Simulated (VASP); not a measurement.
## GaAs: VASP by hand and through ASE

Do runs on GaAs driven from ASE scripts give what the hand-typed input gives? All runs use r2SCAN. The start is a cell from a database of measured crystal structures.

Program: VASP 6.6.1. Level of theory: r2SCAN; plane waves and PAW (Ga_d, As). Results are calculated unless marked as measured.

### 1. The starting structure

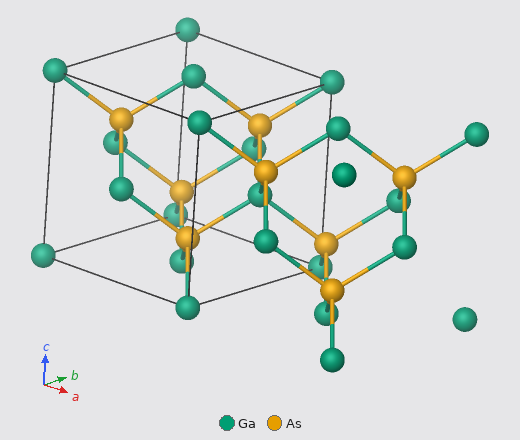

Start, viewed from a free direction; gallium teal, arsenic orange. 2×1×1 cells are drawn. This picture shows the conventional cell, with its axes. Bonds to atoms that aren't drawn are left out. Some periodic images of atoms are drawn too.

Structure file:

```cif
data_structure
_symmetry_space_group_name_H-M 'P 1'
_symmetry_Int_Tables_number 1
_cell_length_a 3.9978
_cell_length_b 3.9978
_cell_length_c 3.9978
_cell_angle_alpha 60.000
_cell_angle_beta 60.000
_cell_angle_gamma 60.000
_cell_volume 45.18
loop_
_atom_site_label
_atom_site_type_symbol
_atom_site_fract_x
_atom_site_fract_y
_atom_site_fract_z
_atom_site_occupancy
Ga1 Ga 0.00000 0.00000 0.00000 1
As2 As 0.25000 0.25000 0.25000 1
```

### 2. Reference run

A single point gives energy, forces and stress at these settings. r2SCAN adds the kinetic-energy density, costs more than a GGA and is run with LASPH.

INCAR

```
SYSTEM = GaAs
PREC = Accurate
ENCUT = 400
EDIFF = 1E-06
NELM = 100
ISMEAR = -1
SIGMA = 0.05
LREAL = .FALSE.
ALGO = Normal
METAGGA = R2SCAN
LASPH = .TRUE.
NBANDS = 15
LORBIT = 11
LWAVE = .FALSE.
LCHARG = .FALSE.
KPAR = 2
ISIF = 2
```

POSCAR

```
GaAs
1.0
    0.0000000000      2.8268500000      2.8268500000
    2.8268500000      0.0000000000      2.8268500000
    2.8268500000      2.8268500000      0.0000000000
Ga As
1 1
Direct
    0.0000000000      0.0000000000      0.0000000000
    0.2500000000      0.2500000000      0.2500000000
```

KPOINTS

```
Automatic mesh
0
Gamma
7 7 7
0 0 0
```

The projector-augmented-wave data sets are Ga_d and As (PBE family, release 64).

Launch:

```bash
> mpirun -np 2 vasp_std
```

The log of the run:

```text
[banner, memory and clock lines left out]
running    2 mpi-ranks, on    1 nodes
 distrk:  each k-point on    1 cores,    2 groups
 distr:  one band on    1 cores,    1 groups

 POSCAR found type information on POSCAR GaAs
 POSCAR found :  2 types and       2 ions
|                                                                             |
|               ----> ADVICE to this user running VASP <----                  |
|                                                                             |
|     You enforced a specific xc type in the INCAR file but a different       |
|     [... a line on the potential file left out ...]
|     I HOPE YOU KNOW WHAT YOU ARE DOING!                                     |
|                                                                             |

 LDA part: xc-table for (None), standard interpolation
 POSCAR, INCAR and KPOINTS ok, starting setup
 FFT: planning ... GRIDC
 FFT: planning ... GRID_SOFT
 FFT: planning ... GRID
 WAVECAR not read
 entering main loop
       N       E                     dE             d eps       ncg     rms          rms(c)
DAV:   1     0.612203836894E+02    0.61220E+02   -0.83216E+03   600   0.148E+03
DAV:   2    -0.225581675044E+02   -0.83779E+02   -0.80223E+02   649   0.305E+02
DAV:   3    -0.290228846636E+02   -0.64647E+01   -0.64455E+01   726   0.695E+01
DAV:   4    -0.291250344202E+02   -0.10215E+00   -0.10214E+00   743   0.982E+00
DAV:   5    -0.291263584184E+02   -0.13240E-02   -0.13240E-02   747   0.101E+00    0.319E+00
DAV:   6    -0.270486258874E+02    0.20777E+01   -0.51640E-01   726   0.138E+01    0.193E+00
DAV:   7    -0.270415389264E+02    0.70870E-02   -0.17174E-01   705   0.357E+00    0.868E-01
DAV:   8    -0.270451233402E+02   -0.35844E-02   -0.82230E-03   761   0.748E-01    0.321E-01
DAV:   9    -0.270455466020E+02   -0.42326E-03   -0.13836E-03   722   0.424E-01    0.473E-02
DAV:  10    -0.270455572343E+02   -0.10632E-04   -0.12227E-04   768   0.794E-02    0.234E-02
DAV:  11    -0.270455537318E+02    0.35025E-05   -0.16353E-05   684   0.288E-02    0.222E-03
DAV:  12    -0.270455533101E+02    0.42172E-06   -0.55476E-07   615   0.114E-02
   1 F= -.27045553E+02 E0= -.27045553E+02  d E =-.530174E-06
```

Wall time 21 s (2 MPI ranks of Intel Xeon Platinum 8488C (Sapphire Rapids), shared host); peak memory 0.3 GiB.

Lines that name or quote the potential files are left out of all logs, and their timing lines are given in words.

Parts of OUTCAR (step 2):

```text
ion  position               nearest neighbor table
   1  0.000  0.000  0.000-   2 2.45   2 2.45   2 2.45   2 2.45
   2  0.250  0.250  0.250-   1 2.45   1 2.45   1 2.45   1 2.45

  LATTYP: Found a face centered cubic cell.
 ALAT       =     5.6537000000

 Subroutine GETGRP returns: Found 24 space group operations
 (whereof 24 operations were pure point group operations)

The static configuration has the point symmetry T_d .

 Found     20 irreducible k-points:

   k-points           NKPTS =     20   k-points in BZ     NKDIM =     20   number of bands    NBANDS=     15

   dimension x,y,z NGX =    28 NGY =   28 NGZ =   28
   dimension x,y,z NGXF=    56 NGYF=   56 NGZF=   56

   ENCUT  =  400.0 eV  29.40 Ry    5.42 a.u.   6.52  6.52  6.52*2*pi/ulx,y,z

   NELECT =      18.0000    total number of electrons

 k-points in reciprocal lattice and weights: Automatic mesh
   0.00000000  0.00000000  0.00000000       0.003
   0.14285714  0.00000000  0.00000000       0.023
   0.28571429  0.00000000  0.00000000       0.023
   0.42857143  0.00000000  0.00000000       0.023
   0.14285714  0.14285714  0.00000000       0.017
   0.28571429  0.14285714  0.00000000       0.070
   0.42857143  0.14285714  0.00000000       0.070
  -0.42857143  0.14285714  0.00000000       0.070
  -0.28571429  0.14285714  0.00000000       0.070
[...]
-0.42857143  0.42857143  0.14285714       0.070
  -0.28571429  0.42857143  0.14285714       0.070

 average (electrostatic) potential at core
       1 -71.2549       2 -54.9090

 E-fermi :   4.2069

 k-point     1 :       0.0000    0.0000    0.0000
  band No.  band energies     occupation
    ...
      5     -11.4671      2.00000
      6      -9.5291      2.00000
      7       3.6811      1.99995
      8       3.6812      1.99995
      9       3.6812      1.99995
     10       4.6771      0.00016
     11       7.7205      0.00000
     12       7.7206      0.00000
     13       7.7206      0.00000
     14      11.9281      0.00000
    ...

 k-point     2 :       0.1429    0.0000    0.0000
  band No.  band energies     occupation
    ...
      5     -11.4669      2.00000
      6      -9.2789      2.00000
      7       1.4318      2.00000
      8       3.3765      2.00000
      9       3.3765      2.00000
     10       5.6922      0.00000
     11       8.1701      0.00000
     12       8.1702      0.00000
     13       8.4561      0.00000
     14      13.0714      0.00000
    ...

 k-point     3 :       0.2857    0.0000    0.0000
  band No.  band energies     occupation
    ...
      5     -11.4659      2.00000
      6      -8.6016      2.00000
      7      -1.1017      2.00000
      8       2.8601      2.00000
      9       2.8601      2.00000
     10       5.3951      0.00000
     11       8.6958      0.00000
     12       8.6959      0.00000
     13      10.7420      0.00000
     14      13.1479      0.00000
    ...

  Total        0.1126710      0.1126710      0.1126710      0.0000000      0.0000000     -0.0000000
  in kB        3.9956217      3.9956217      3.9956217      0.0000000      0.0000000     -0.0000000
  external PRESSURE =       3.9956217 kB  Pullay stress =       0.0000000 kB

  energy-cutoff  :      400.00
  volume of cell :       45.18
      direct lattice vectors                 reciprocal lattice vectors
     0.000000000  2.826850000  2.826850000    -0.176875321  0.176875321  0.176875321
     2.826850000  0.000000000  2.826850000     0.176875321 -0.176875321  0.176875321
     2.826850000  2.826850000  0.000000000     0.176875321  0.176875321 -0.176875321

 POSITION                                       TOTAL-FORCE (eV/Angst)
 -----------------------------------------------------------------------------------
      0.00000      0.00000      0.00000        -0.000000     -0.000000     -0.000000
      1.41342      1.41342      1.41342         0.000000      0.000000      0.000000
 -----------------------------------------------------------------------------------
    total drift:                               -0.000013     -0.000013     -0.000013

  FREE ENERGIE OF THE ION-ELECTRON SYSTEM (eV)
  ---------------------------------------------------
  free  energy   TOTEN  =       -27.0455533101 eV

  energy  without entropy=      -27.0455527799  energy(sigma->0) =      -27.04555304

 total charge
# of ion       s       p       d       tot
------------------------------------------
    1        0.846   0.796   9.999  11.642
    2        1.203   1.642   0.032   2.877
--------------------------------------------------
tot          2.049   2.438  10.031  14.519

[... 3 further parts left out ...]
```

The gap is read on the k-mesh alone, so it is an upper bound where the band edges lie off the mesh. The PAW data sets were made with PBE, which is usual practice but a small mismatch for other functionals.

Numbers from this step:

| Item | Value |
| --- | --- |
| SCF cycles | 12 |
| electrons | 18 |
| bands | 15 |
| irreducible k-points | 20 |
| symmetry operations | 24 |
| free energy (TOTEN) | -27.05 eV |
| Fermi energy | 4.207 eV |
| pressure | 0.3996 GPa |
| metallic | no |
| valence top at k | 0, 0, 0 |
| conduction bottom at k | 0, 0, 0 |
| least direct gap at k | 0, 0, 0 |
| gap on the k-mesh | 0.9959 eV |
| least direct gap on the k-mesh | 0.9959 eV |

The pressure is 0.40 GPa and the largest force 0.000 eV/Å.

### 3. Total energy, forces and stress (r2SCAN, through ASE)

The single point through ASE, with the structure read from an extended xyz file.

run.py

```python
import numpy as np
from ase.calculators.vasp import Vasp
from ase.io import read
from ase.dft.bandgap import bandgap

atoms = read('GaAs.xyz')

calc = Vasp(
    xc='r2scan',
    pp='PBE',
    prec='Accurate',
    encut=400,
    ediff=1e-06,
    nelm=100,
    ismear=-1,
    sigma=0.05,
    lreal=False,
    algo='Normal',
    lasph=True,
    nbands=15,
    lorbit=11,
    lwave=False,
    lcharg=False,
    kpar=2,
    isif=2,
    pp_version='64',
    setups={'Ga': '_d', 'As': ''},
    kpts=(7, 7, 7),
    gamma=True,
    txt='vasp.out',
)
atoms.calc = calc

print("energy (eV):", round(atoms.get_potential_energy(), 6))
print("Fermi level (eV):", round(calc.get_fermi_level(), 4))
print("forces (eV/A):")
print(np.round(atoms.get_forces(), 4))
print("stress (GPa, Voigt, tension positive):", np.round(atoms.get_stress() * 160.21766, 3))
gap, p1, p2 = bandgap(calc, direct=False)
print("gap on the mesh (eV):", round(gap, 4))
```

GaAs.xyz

```xyz
2
Lattice="0.0000000000 2.8268500000 2.8268500000 2.8268500000 0.0000000000 2.8268500000 2.8268500000 2.8268500000 0.0000000000" Properties=species:S:1:pos:R:3 pbc="T T T"
Ga     0.0000000000      0.0000000000      0.0000000000
As     1.4134250000      1.4134250000      1.4134250000
```

Launch:

```bash
> export ASE_VASP_COMMAND="mpirun -np 2 vasp_std"
> python run.py
```

The log of the run:

```text
energy (eV): -27.045553
Fermi level (eV): 4.2069
forces (eV/A):
[[-0. -0. -0.]
 [ 0.  0.  0.]]
stress (GPa, Voigt, tension positive): [-0.4 -0.4 -0.4 -0.   0.   0. ]
gap on the mesh (eV): 0.9959
```

Elapsed: 21 s, on 2 MPI ranks; peak memory 0.3 GiB; 40 s of CPU time.

ASE turned this into the INCAR:

```
ENCUT = 400.000000
SIGMA = 0.050000
EDIFF = 1.00e-06
ALGO = Normal
METAGGA = R2SCAN
PREC = Accurate
ISIF = 2
ISMEAR = -1
KPAR = 2
LORBIT = 11
NBANDS = 15
NELM = 100
LASPH = .TRUE.
LCHARG = .FALSE.
LWAVE = .FALSE.
LREAL = .FALSE.
```

The KPOINTS that ASE wrote:

```
KPOINTS created by Atomic Simulation Environment
0
Gamma
7 7 7
0 0 0
```

VASP's own log, vasp.out:

```text
[banner, memory and clock lines left out]
running    2 mpi-ranks, on    1 nodes
 distrk:  each k-point on    1 cores,    2 groups
 distr:  one band on    1 cores,    1 groups

 POSCAR found type information on POSCAR GaAs
 POSCAR found :  2 types and       2 ions
 [... a notice as in an earlier step ...]

 LDA part: xc-table for (None), standard interpolation
 POSCAR, INCAR and KPOINTS ok, starting setup
 FFT: planning ... GRIDC
 FFT: planning ... GRID_SOFT
 FFT: planning ... GRID
 WAVECAR not read
 entering main loop
       N       E                     dE             d eps       ncg     rms          rms(c)
[... 12 cycles as in an earlier step ...]
   1 F= -.27045553E+02 E0= -.27045553E+02  d E =-.530174E-06
```

Parts of OUTCAR (step 3):

```text
The static configuration has the point symmetry T_d .

 Found     20 irreducible k-points:

   NELECT =      18.0000    total number of electrons

 E-fermi :   4.2069

[... 19 parts as in an earlier step ...]

[... 1 further part left out ...]
```

The energy equals that of the run typed by hand within 0.01 meV an atom.

(Part 1 of 3 ends here.)

[Lines on the potential files, build, host, timing and source positions are cut from VASP's logs without a mark.]

[Logs are printed without paths, hosts, clocks, repeated set-up lines and the standing remarks that a program may print on its own settings, such as how far it seeks lower states.]

[Hosts, paths, dates, database ids (printed as entryN), source tags and the programs' standing remarks are cut or masked in the printed files.]

[A measured line is paired with the nearest computed mode of its activity, which favours agreement.]

[In band tables of VASP the shares of atoms and orbitals are scaled to a sum of 1 inside the atoms' spheres.]
